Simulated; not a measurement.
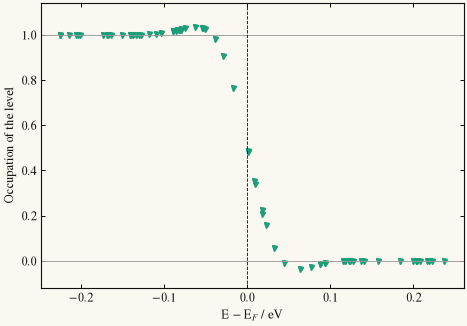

Occupations of the one-electron levels of the k mesh against their energy, from a run on MnRu, space group P-6m2, 4 atoms in the cell, with the program.

Question: Name the smearing function and its width.

Answer: Methfessel-Paxton smearing with a width of 0.05 eV. The occupations overshoot on both sides, up to 1.035 below the Fermi level and down to −0.035 above it; for the first-order scheme these extremes (±0.035) lie 1.22 widths, here 0.06 eV, from the Fermi level.

Timing: the run behind this (4 atoms in its input) took 1.8 min of wall time on one thread of Intel Xeon Platinum 8488C (Sapphire Rapids). The host was shared with other jobs. The program was a development build.
